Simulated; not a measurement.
**Geometry relaxation of Al₄N₅ (part 1 of 3)**

System: Al₄N₅ (slab, 9 atoms in the cell).
Method: DFT PBE, scalar-relativistic, plane waves, PAW, PAW set soft_1, spin-polarised.

The structure derives from an entry of the Crystallography Open Database. The input holds or restrains some coordinates. Forces given for the steps count only the free coordinates. Figures and captions count atoms from 1; the log counts them from 0 in places.

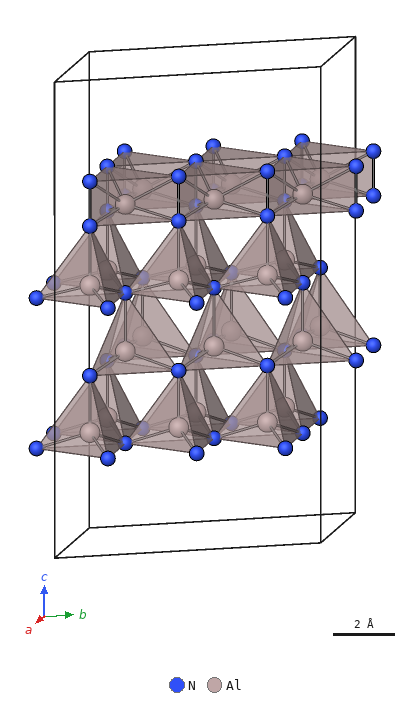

**Figure 1.** The input geometry (polyhedral view of the 2 × 3 repeat of the cell, with the vacuum cut short, seen slightly off an axis; polyhedra are completed across the faces of the cell). An atom can appear more than once, as a periodic image.

Summary:

| quantity | value |
| --- | --- |
| outcome | converged under the restraints of the input |
| electrons treated | 37 |
| free energy | −4074.5704 eV |
| work function, top face | 6.56 eV |
| work function, bottom face | 7.05 eV |
| Fermi energy | 0.361 eV |
| gap on the k-point mesh | none (metallic) |
| net moment of the cell | 0.61 μB |
| integrated absolute moment | 0.65 μB |
| final volume | 199.88 Å³ |
| work function (upper face) | 6.56 eV |
| largest force (length of the vector) at the end, held atoms and coordinates included | 4.610 eV/Å |
| hardware | 1 thread of AMD EPYC (Zen 5), 32 GiB of memory available, shared host |
| wall time | 36 s |
| peak memory | 0.51 GiB |

Notes:

Notes on the run: the exchange-correlation potential is rough where the density is thin.

Input file:
```yaml
crystal:
  lattice:
    - [3.1297683446, 0.0, 0.0]
    - [-1.5648841723, 2.7104588944, 0.0]
    - [0.0, 0.0, 23.5622383296]
  atoms:
    - { symbol: "N", position: [0.3333333333, 0.6666666667, 0.1697631585] }
    - { symbol: Al, position: [0.6666666667, 0.3333333333, 0.1949871942] }
    - { symbol: "N", position: [0.6666666667, 0.3333333333, 0.2762323142] }
    - { symbol: Al, position: [0.3333333333, 0.6666666667, 0.3014563499] }
    - { symbol: "N", position: [0.3333333333, 0.6666666667, 0.3850947236] }
    - { symbol: Al, position: [0.6666666667, 0.3333333333, 0.4056970604] }
    - { symbol: "N", position: [0.6666666667, 0.3333333333, 0.4903953008] }
    - { symbol: Al, position: [0.3333333333, 0.6666666667, 0.5119309193] }
    - { symbol: "N", position: [0.6666666667, 1.3333333333, 0.5542194817], spin: 3.0 }
basis:
  ecutwfc: 420
kpoints:
  mp_grid: { grid: [9, 9, 1] }
hamiltonian:
  xc: pbe
  pseudopotentials: { kind: paw, paw: { folder: soft_1 } }
scf:
  occupations: { method: gaussian, width: 0.05 }
output:
  forces: true
  eigenvalues: true
  populations: true
  write_density: true
  write_potential: true
  elf: true
  volumetric_format: npy
magnetization:
  spin_polarized: true
relax:
  adjacent_minimum: "off"
  f_tol: 0.025
  max_steps: 16
  constraints: [{ sites: [0, 1, 2, 3, 4, 5, 6, 7] }, { sites: [8], fix: xy }]
efield:
  axis: 3
  dipole_correction: true
  ramp_width: 0.04
```

Launch command:
```bash
dft run input.yaml --threads 1 --pin off --max-ram 3072MiB --backend cpu --events-out ev --progress --plain --runs-dir out
```

The program's output:
```
Engine: dft, x86_64-unknown-linux-gnu
Pseudopotentials: kind: paw
Pseudopotential: N, paw, valence charge 5, recommended cutoff 420 eV (normal), [file]
Pseudopotential: Al, paw, valence charge 3, recommended cutoff 420 eV (normal), [file]
Functional definition: PBE
  parameter kappa = 0.804
  parameter beta = 0.06672455060314922
  exchange = pbe_x(kappa = kappa, mu = beta*pi^2/3)
  correlation = pbe_c(beta = beta)
Crystal: 9 atoms, lattice volume = 199.881 Å³
Basis set: ecut = 420 eV, 3859 PW (Γ), exchange–correlation on 48×48×320 points (8 copies of the dense FFT grid, shifted against one another)
Bands: 29, of which v1, the nominal top of the filled ones, is band 19 counted from 1 (18 counted from 0)
Symmetry: 6 space group operations
k-points: 12 of 81 (time reversal used)
Non-local potential: N, projectors of the file, l = 0: 2, l = 1: 2, l = 2: 1
Non-local potential: Al, projectors of the file, l = 0: 2, l = 1: 2, l = 2: 1
PAW form: soft (Blöchl's): semilocal exchange-correlation on the pseudo side does not see the compensation charge
PAW one-centre angular grid: N, 110 points (default); XC on 64 Gauss nodes
PAW one-centre angular grid: Al, 110 points (default); XC on 64 Gauss nodes
Initial density: superposition of atomic densities (neutral atoms: chi_scale 0, normalization atom)
Starting moments: Σ|m| = 3 μB on 1 of 9 sites
Initial wavefunctions: pseudopotential atomic-orbital guess
Functional: x = pbe(κ = 0.804, μ = 0.2195149727645171), c = pbe(β = 0.06672455060314922)
SCF iter   1: F=—  HF=-4082.694500 eV  |F-HF|=—  |Δ(HF+E_count)|=         —  Δρ=6.54e-2 (↑6.52e-2 ↓6.54e-2)  dr2=4.90e1  dr2_m=1.83e0  M=1.000 μB ∫|m|=1.291 μB  β_m=0.30  ethr=3.10e-3  p=0.000 e·Å  D=1.39e-6 V/Å  ΔV_dip=-0.00 eV  dr2_dipole=1.21e1  V_vac-E_F(+/−)=8.69/8.69 eV  ⟨swp⟩=9.5  Hψ=4361  notcnv=0  defer=2
efield: sawtooth ramp at fractional position 0.8420 (placed from the atoms, in the widest stretch of the axis that holds none; the zero of the levels goes with the place), width 0.0400; the density the first Hamiltonian is built on has a dipole p = 0.000 e·Å; the dipole correction subtracts the counter field D = 1.39e-6 V/Å, which shifts the + side's vacuum level by -0.00 eV against the − side's; the planar-averaged density in the ramp window peaks in size at 4.1e-6 e/Å³
preconditioner: auto → none  [insulator: Δε(μ)=0.317 eV  Ē_g=14.390 eV  σ=0.050 eV  W_gap=0.83  n_scr=14 (ndim 8)  ℏωp=16.0 eV  f_vac=0.471  D(μ)=0.52/eV (n_scr^D=4)  ε∞_Penn≈2.2]
SCF iter   2: F=—  HF=-4248.503468 eV  |F-HF|=—  |Δ(HF+E_count)|=    1.66e2  Δρ=1.81e-1 (↑1.50e-1 ↓1.81e-1)  dr2=6.86e3  dr2_m=2.70e0  M=0.623 μB ∫|m|=0.658 μB  β_m=0.30  ethr=3.10e-3  p=1.552 e·Å  D=1.41e0 V/Å  ΔV_dip=-33.11 eV  dr2_dipole=5.72e3  V_vac-E_F(+/−)=-5.69/27.42 eV  ⟨swp⟩=21.8  Hψ=9338  notcnv=0  defer=144  κ⁻¹=1.0e0(r=1)
SCF iter   3: F=—  HF=-4075.842619 eV  |F-HF|=—  |Δ(HF+E_count)|=    1.73e2  Δρ=2.44e-2 (↑2.44e-2 ↓1.98e-2)  dr2=1.90e1  dr2_m=2.25e-1  M=0.988 μB ∫|m|=1.091 μB  β_m=0.30  ethr=3.10e-3  p=-0.121 e·Å  D=-1.09e-1 V/Å  ΔV_dip=2.58 eV  dr2_dipole=8.93e0  V_vac-E_F(+/−)=12.15/9.59 eV  ⟨swp⟩=10.5  Hψ=5223  notcnv=0  defer=88  κ⁻¹=4.6e-4(r=2)
SCF iter   4: F=—  HF=-4074.811687 eV  |F-HF|=—  |Δ(HF+E_count)|=    1.03e0  Δρ=1.71e-2 (↑1.70e-2 ↓1.71e-2)  dr2=8.32e0  dr2_m=1.86e-1  M=0.854 μB ∫|m|=0.961 μB  β_m=0.30  ethr=3.10e-3  p=-0.215 e·Å  D=-1.94e-1 V/Å  ΔV_dip=4.58 eV  dr2_dipole=5.71e0  V_vac-E_F(+/−)=12.93/8.39 eV  ⟨swp⟩=7.1  Hψ=2045  notcnv=0  defer=90  κ⁻¹=1.1e-4(r=3)
SCF iter   5: F=—  HF=-4074.705941 eV  |F-HF|=—  |Δ(HF+E_count)|=   1.06e-1  Δρ=2.54e-2 (↑1.56e-2 ↓2.54e-2)  dr2=4.94e0  dr2_m=4.12e-1  M=0.259 μB ∫|m|=0.492 μB  β_m=0.30  ethr=3.10e-3  p=-0.194 e·Å  D=-1.76e-1 V/Å  ΔV_dip=4.15 eV  dr2_dipole=1.34e0  V_vac-E_F(+/−)=12.53/8.42 eV  ⟨swp⟩=5.0  Hψ=1248  notcnv=0  defer=92  κ⁻¹=3.6e-5(r=4)
SCF iter   6: F=—  HF=-4074.702685 eV  |F-HF|=—  |Δ(HF+E_count)|=   3.26e-3  Δρ=2.07e-2 (↑1.33e-2 ↓2.07e-2)  dr2=4.05e0  dr2_m=2.13e-1  M=0.287 μB ∫|m|=0.465 μB  β_m=0.30  ethr=3.10e-3  p=-0.189 e·Å  D=-1.71e-1 V/Å  ΔV_dip=4.02 eV  dr2_dipole=1.10e0  V_vac-E_F(+/−)=12.29/8.31 eV  ⟨swp⟩=1.7  Hψ=917  notcnv=0  defer=80  κ⁻¹=2.6e-7(r=5)
SCF iter   7: F=—  HF=-4074.929363 eV  |F-HF|=—  |Δ(HF+E_count)|=   2.27e-1  Δρ=1.40e-2 (↑1.40e-2 ↓1.17e-2)  dr2=1.61e1  dr2_m=2.47e-2  M=0.667 μB ∫|m|=0.720 μB  β_m=0.30  ethr=3.10e-3  p=-0.112 e·Å  D=-1.01e-1 V/Å  ΔV_dip=2.39 eV  dr2_dipole=1.11e1  V_vac-E_F(+/−)=9.46/7.09 eV  ⟨swp⟩=5.0  Hψ=1199  notcnv=0  defer=85  κ⁻¹=8.6e-8(r=6)
SCF iter   8: F=—  HF=-4074.538548 eV  |F-HF|=—  |Δ(HF+E_count)|=   3.91e-1  Δρ=1.46e-2 (↑6.78e-3 ↓1.46e-2)  dr2=3.25e0  dr2_m=1.10e-1  M=0.291 μB ∫|m|=0.419 μB  β_m=0.30  ethr=3.10e-3  p=-0.099 e·Å  D=-8.97e-2 V/Å  ΔV_dip=2.11 eV  dr2_dipole=1.36e0  V_vac-E_F(+/−)=10.00/7.92 eV  ⟨swp⟩=3.8  Hψ=1123  notcnv=0  defer=94  κ⁻¹=6.0e-8(r=7)
SCF iter   9: F=—  HF=-4074.469557 eV  |F-HF|=—  |Δ(HF+E_count)|=   6.90e-2  Δρ=7.07e-3 (↑7.07e-3 ↓4.05e-3)  dr2=3.26e0  dr2_m=1.22e-2  M=0.589 μB ∫|m|=0.638 μB  β_m=1.00  ethr=3.10e-3  p=-0.047 e·Å  D=-4.30e-2 V/Å  ΔV_dip=1.01 eV  dr2_dipole=2.37e0  V_vac-E_F(+/−)=8.64/7.64 eV  ⟨swp⟩=3.1  Hψ=1012  notcnv=0  defer=83  κ⁻¹=4.9e-8(r=8)
SCF iter  10: F=—  HF=-4074.603797 eV  |F-HF|=—  |Δ(HF+E_count)|=   1.34e-1  Δρ=1.77e-2 (↑4.06e-3 ↓1.77e-2)  dr2=8.20e0  dr2_m=1.07e-1  M=0.344 μB ∫|m|=0.463 μB  β_m=0.30  ethr=3.10e-3  p=-0.019 e·Å  D=-1.69e-2 V/Å  ΔV_dip=0.40 eV  dr2_dipole=4.60e0  V_vac-E_F(+/−)=8.26/7.89 eV  ⟨swp⟩=3.3  Hψ=752  notcnv=0  defer=88  κ⁻¹=9.7e-8(r=8)
SCF iter  11: F=—  HF=-4074.549129 eV  |F-HF|=—  |Δ(HF+E_count)|=   5.47e-2  Δρ=1.65e-2 (↑2.65e-3 ↓1.65e-2)  dr2=7.09e0  dr2_m=9.42e-2  M=0.529 μB ∫|m|=0.615 μB  β_m=1.20  ethr=3.10e-3  p=-0.009 e·Å  D=-7.97e-3 V/Å  ΔV_dip=0.19 eV  dr2_dipole=4.06e0  V_vac-E_F(+/−)=8.00/7.83 eV  ⟨swp⟩=1.5  Hψ=890  notcnv=0  defer=82
Mixer restart at iter 11: flushing history
spin-set hold released at iteration 11 (site moments contracting): the magnetisation degrees of freedom join the quasi-Newton model from the next iteration; the mixer history was flushed
SCF iter  12: F=—  HF=-4117.149822 eV  |F-HF|=—  |Δ(HF+E_count)|=    4.26e1  Δρ=9.19e-2 (↑9.09e-2 ↓9.19e-2)  dr2=1.71e3  dr2_m=1.01e-1  M=0.156 μB ∫|m|=0.191 μB  β_m=1.20  ethr=3.10e-3  p=-0.907 e·Å  D=-8.21e-1 V/Å  ΔV_dip=19.36 eV  dr2_dipole=1.53e3  V_vac-E_F(+/−)=15.94/-3.41 eV  ⟨swp⟩=18.9  Hψ=7993  notcnv=0  defer=98  κ⁻¹=1.0e0(r=1)
density mixer auto → broyden: no gap read (density of states about μ 1.20 of a free-electron gas's, 14 screened modes)
SCF iter  13: F=—  HF=-4074.823895 eV  |F-HF|=—  |Δ(HF+E_count)|=    4.23e1  Δρ=2.20e-2 (↑1.02e-2 ↓2.20e-2)  dr2=1.72e1  dr2_m=9.11e-2  M=0.221 μB ∫|m|=0.320 μB  β_m=1.20  ethr=3.10e-3  p=0.043 e·Å  D=3.87e-2 V/Å  ΔV_dip=-0.91 eV  dr2_dipole=1.03e1  V_vac-E_F(+/−)=7.97/8.89 eV  ⟨swp⟩=9.9  Hψ=3883  notcnv=0  defer=100  κ⁻¹=3.6e-4(r=2)
SCF iter  14: F=—  HF=-4074.490713 eV  |F-HF|=—  |Δ(HF+E_count)|=   3.33e-1  Δρ=6.62e-3 (↑5.32e-3 ↓6.62e-3)  dr2=8.01e-2  dr2_m=5.54e-2  M=0.754 μB ∫|m|=0.775 μB  β_m=1.20  ethr=3.10e-3  p=0.027 e·Å  D=2.43e-2 V/Å  ΔV_dip=-0.57 eV  dr2_dipole=2.38e-2  V_vac-E_F(+/−)=7.58/8.16 eV  ⟨swp⟩=3.2  Hψ=988  notcnv=0  defer=112  κ⁻¹=6.3e-6(r=3)
SCF iter  15: F=—  HF=-4074.506811 eV  |F-HF|=—  |Δ(HF+E_count)|=   1.61e-2  Δρ=7.11e-3 (↑4.26e-3 ↓7.11e-3)  dr2=2.80e-1  dr2_m=4.84e-2  M=0.793 μB ∫|m|=0.816 μB  β_m=1.20  ethr=2.17e-4  p=0.028 e·Å  D=2.57e-2 V/Å  ΔV_dip=-0.60 eV  dr2_dipole=1.53e-1  V_vac-E_F(+/−)=7.49/8.10 eV  ⟨swp⟩=4.1  Hψ=1179  notcnv=0  defer=109  κ⁻¹=1.8e-7(r=4)
SCF iter  16: F=—  HF=-4074.538104 eV  |F-HF|=—  |Δ(HF+E_count)|=   3.13e-2  Δρ=3.55e-3 (↑3.33e-3 ↓3.55e-3)  dr2=7.25e-1  dr2_m=1.27e-3  M=0.594 μB ∫|m|=0.640 μB  β_m=1.20  ethr=2.17e-4  p=0.039 e·Å  D=3.51e-2 V/Å  ΔV_dip=-0.83 eV  dr2_dipole=4.04e-1  V_vac-E_F(+/−)=7.23/8.06 eV  ⟨swp⟩=4.7  Hψ=1234  notcnv=0  defer=105  κ⁻¹=1.4e-7(r=5)
SCF iter  17: F=—  HF=-4074.531636 eV  |F-HF|=—  |Δ(HF+E_count)|=   6.47e-3  Δρ=1.11e-3 (↑1.11e-3 ↓1.01e-3)  dr2=1.08e-2  dr2_m=1.44e-4  M=0.694 μB ∫|m|=0.739 μB  β_m=1.20  ethr=2.17e-4  p=0.038 e·Å  D=3.47e-2 V/Å  ΔV_dip=-0.82 eV  dr2_dipole=2.05e-4  V_vac-E_F(+/−)=6.91/7.73 eV  ⟨swp⟩=2.2  Hψ=961  notcnv=0  defer=107  κ⁻¹=8.2e-8(r=6)
SCF iter  18: F=—  HF=-4074.535839 eV  |F-HF|=—  |Δ(HF+E_count)|=   4.20e-3  Δρ=2.45e-3 (↑1.70e-3 ↓2.45e-3)  dr2=1.20e-1  dr2_m=4.95e-3  M=0.589 μB ∫|m|=0.645 μB  β_m=1.20  ethr=2.93e-5  p=0.036 e·Å  D=3.27e-2 V/Å  ΔV_dip=-0.77 eV  dr2_dipole=6.24e-2  V_vac-E_F(+/−)=6.69/7.46 eV  ⟨swp⟩=3.0  Hψ=1110  notcnv=0  defer=107  κ⁻¹=7.5e-8(r=7)
SCF iter  19: F=—  HF=-4074.537759 eV  |F-HF|=—  |Δ(HF+E_count)|=   1.92e-3  Δρ=2.04e-3 (↑1.38e-3 ↓2.04e-3)  dr2=8.96e-2  dr2_m=3.32e-3  M=0.560 μB ∫|m|=0.614 μB  β_m=1.20  ethr=2.93e-5  p=0.033 e·Å  D=2.96e-2 V/Å  ΔV_dip=-0.70 eV  dr2_dipole=4.87e-2  V_vac-E_F(+/−)=6.62/7.32 eV  ⟨swp⟩=1.5  Hψ=637  notcnv=0  defer=105  κ⁻¹=4.3e-8(r=8)
SCF iter  20: F=—  HF=-4074.538233 eV  |F-HF|=—  |Δ(HF+E_count)|=   4.74e-4  Δρ=1.41e-3 (↑6.77e-4 ↓1.41e-3)  dr2=4.70e-2  dr2_m=1.17e-3  M=0.561 μB ∫|m|=0.608 μB  β_m=1.20  ethr=2.93e-5  p=0.029 e·Å  D=2.66e-2 V/Å  ΔV_dip=-0.63 eV  dr2_dipole=2.67e-2  V_vac-E_F(+/−)=6.58/7.20 eV  ⟨swp⟩=1.4  Hψ=617  notcnv=0  defer=105  κ⁻¹=8.0e-8(r=8)
SCF iter  21: F=—  HF=-4074.538439 eV  |F-HF|=—  |Δ(HF+E_count)|=   2.06e-4  Δρ=4.30e-4 (↑1.19e-4 ↓4.30e-4)  dr2=2.56e-3  dr2_m=1.21e-4  M=0.598 μB ∫|m|=0.637 μB  β_m=1.20  ethr=2.93e-5  p=0.027 e·Å  D=2.47e-2 V/Å  ΔV_dip=-0.58 eV  dr2_dipole=1.32e-3  V_vac-E_F(+/−)=6.56/7.14 eV  ⟨swp⟩=1.3  Hψ=610  notcnv=0  defer=106  κ⁻¹=1.7e-7(r=8)
SCF iter  22: F=—  HF=-4074.539141 eV  |F-HF|=—  |Δ(HF+E_count)|=   7.01e-4  Δρ=6.53e-4 (↑4.19e-4 ↓6.53e-4)  dr2=2.12e-2  dr2_m=1.87e-4  M=0.659 μB ∫|m|=0.695 μB  β_m=1.20  ethr=6.93e-6  p=0.026 e·Å  D=2.39e-2 V/Å  ΔV_dip=-0.56 eV  dr2_dipole=1.39e-2  V_vac-E_F(+/−)=6.54/7.10 eV  ⟨swp⟩=2.2  Hψ=859  notcnv=0  defer=107  κ⁻¹=1.2e-6(r=8)
SCF iter  23: F=—  HF=-4074.538987 eV  |F-HF|=—  |Δ(HF+E_count)|=   1.54e-4  Δρ=3.26e-4 (↑4.49e-5 ↓3.26e-4)  dr2=2.87e-3  dr2_m=5.32e-5  M=0.635 μB ∫|m|=0.673 μB  β_m=1.20  ethr=6.93e-6  p=0.026 e·Å  D=2.31e-2 V/Å  ΔV_dip=-0.54 eV  dr2_dipole=1.95e-3  V_vac-E_F(+/−)=6.53/7.08 eV  ⟨swp⟩=2.2  Hψ=756  notcnv=0  defer=102  κ⁻¹=2.8e-6(r=8)
SCF iter  24: F=—  HF=-4074.539038 eV  |F-HF|=—  |Δ(HF+E_count)|=   5.13e-5  Δρ=4.65e-5 (↑3.08e-5 ↓4.65e-5)  dr2=1.17e-4  dr2_m=6.16e-7  M=0.619 μB ∫|m|=0.657 μB  β_m=1.20  ethr=6.93e-6  p=0.025 e·Å  D=2.26e-2 V/Å  ΔV_dip=-0.53 eV  dr2_dipole=8.31e-5  V_vac-E_F(+/−)=6.53/7.06 eV  ⟨swp⟩=1.8  Hψ=668  notcnv=0  defer=101  κ⁻¹=1.9e-6(r=8)
SCF iter  25: F=—  HF=-4074.539039 eV  |F-HF|=—  |Δ(HF+E_count)|=   7.64e-7  Δρ=2.22e-5 (↑1.31e-5 ↓2.22e-5)  dr2=2.30e-6  dr2_m=4.78e-7  M=0.616 μB ∫|m|=0.654 μB  β_m=1.20  ethr=4.22e-8  p=0.025 e·Å  D=2.23e-2 V/Å  ΔV_dip=-0.53 eV  dr2_dipole=1.62e-6  V_vac-E_F(+/−)=6.53/7.05 eV  ⟨swp⟩=35.2  Hψ=10089  notcnv=0  κ⁻¹=1.8e-6(r=8)
SCF iter  26: F=-4074.539040 eV  HF=-4074.539040 eV  |F-HF|=8.07e-8  |Δ(HF+E_count)|=   1.33e-6  Δρ=6.49e-6 (↑6.19e-6 ↓6.49e-6)  dr2=3.11e-7  dr2_m=3.83e-8  M=0.615 μB ∫|m|=0.653 μB  ethr=6.21e-9  p=0.025 e·Å  D=2.22e-2 V/Å  ΔV_dip=-0.52 eV  dr2_dipole=1.01e-7  V_vac-E_F(+/−)=6.53/7.05 eV  ⟨swp⟩=15.2  Hψ=5767  notcnv=0
SCF 1 converged in 26 iterations: F = -4074.539040 eV  dr2 = 3.11e-7
  greatest PAW one-centre occupation: 0.825 electrons in one spin orbital (limit 2), on the N atom at site 8 (counted from 0), in its partial waves of l = 0
relax step   1: F+E_penalty+E_count = -4074.53904049 eV  Δ(F+E_penalty+E_count) = +0.000e0 eV  max|allowed force component| = 1.138e0 eV/Å  Δτ_max = 0.0000 Å  (26 SCF iters, dr2 threshold 1.56e-5 eV, accepted)
Initial density: handed on by an earlier stage of this run
Starting moments: Σ|m| = 3 μB on 1 of 9 sites; this step starts from the density that it was given
Initial wavefunctions: those handed on with the density
iter 1 solved again at ethr=1.04e-4 eV; its pass at ethr=3.10e-3 eV (dr2=3.85e-2 eV) is discarded
```
